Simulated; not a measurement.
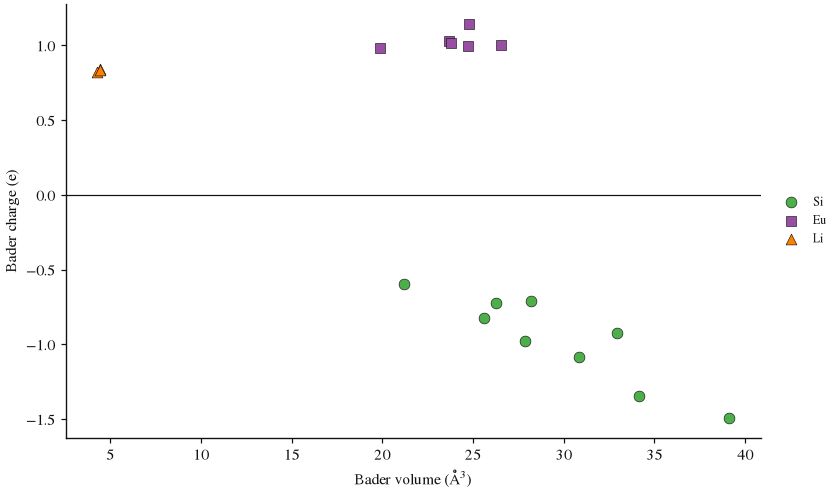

Bader charges of the atoms (positive: electrons lost), against the volumes of their basins.

The material is LiEu₂Si₃ (amorphous cell), 18 atoms in the cell.

Level of theory: DFT PBEsol, scalar-relativistic, plane waves, PAW, spin-polarised, 2×2×2 k mesh, Gaussian smearing of 0.05 eV.

Question: Which way does charge flow, and how much?

Answer: The Bader charges are Eu from +0.98 to +1.14 e, Li +0.84 e and Si from −1.49 to −0.59 e. Summed over the cell, Eu gives up most (6.2 e) and Si takes most (8.7 e).

Question: Are all Si atoms alike?

Answer: The charges of the Si atoms differ by up to 0.90 e, so they sit on unlike sites.

Question: Which atoms take the most room?

Answer: Si has the largest basins, 29.6 Å³ on average, and Li the smallest, 4.4 Å³.

The run may have settled in a state above the lowest, so this need not be the ground state. The atoms aren't at rest in this cell (largest force 1.2 eV/Å), so the relaxed material can differ. Spin-orbit coupling is left out, which matters for Eu.

Cost: the PBEsol single point behind this (18 atoms in its input) took 33 s on 8 threads of AMD EPYC 9R45 (Zen 5), with a peak memory of 3.1 GiB. Launch command: `dft run input.yaml --threads 8 --pin off --max-ram 14336MiB --backend cpu --events-out ev --progress --plain --runs-dir out`. The host was shared with other jobs. The program was a development build.
